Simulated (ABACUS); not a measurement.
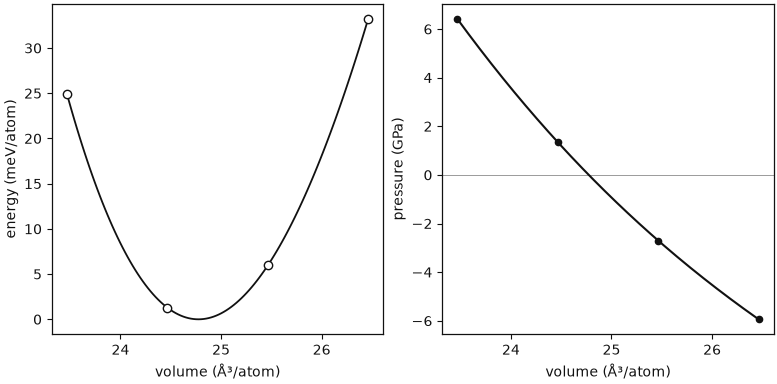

Plotted: energy and pressure against volume for Te₂Mo, space group P6_3/mmc (No. 194).

Starting cell:
```
CELL_PARAMETERS angstrom
3.51820 0.00000 0.00000
-1.75910 3.04685 0.00000
0.00000 0.00000 13.97360
ATOMIC_POSITIONS crystal
Te 0.66667 0.33333 0.37900
Te 0.33333 0.66667 0.87900
Te 0.66667 0.33333 0.12100
Te 0.33333 0.66667 0.62100
Mo 0.66667 0.33333 0.75000
Mo 0.33333 0.66667 0.25000
```

How it was computed, with ABACUS 3.10.1: DFT in plane waves or numerical atomic orbitals with pseudopotentials, no spin polarisation; energies at scaled volumes of the given cell, shape and fractions fixed, counted from the fit's minimum, third-order Birch-Murnaghan fit. Level: PBEsol.

- k mesh: 7×7×2
- occupations: Fermi–Dirac
- smearing width: 0.05 eV
- potentials: SPMS ONCV 1.0 PBE
- wave cutoff: 1129 eV
- density cutoff: 4517 eV
- program settings: basis pw

> Give the fitted equation-of-state parameters.

A third-order Birch–Murnaghan fit gives V0 = 24.77 Å³/atom, B0 = 105 GPa and B′ = 4.6.

> How does the pressure vary with volume?

It falls from 6.42 GPa at volume 23.47 Å³/atom to −5.94 GPa at 26.46 Å³/atom, and changes sign near 24.80 Å³/atom.

Caveats: shape and atomic fractions are frozen while scaling, which makes layered, chain and framework solids too stiff.

Cost: 5 timed runs behind this (PBEsol equation of state; inputs of 6 atoms) needed 61 s to 4.4 min of wall time each (median 67 s), on 4 MPI ranks of Intel Xeon 6975P-C (Granite Rapids). Launch command: `OMP_NUM_THREADS=1 mpirun -np 4 abacus > log`. The hosts were shared, so the times are rough.
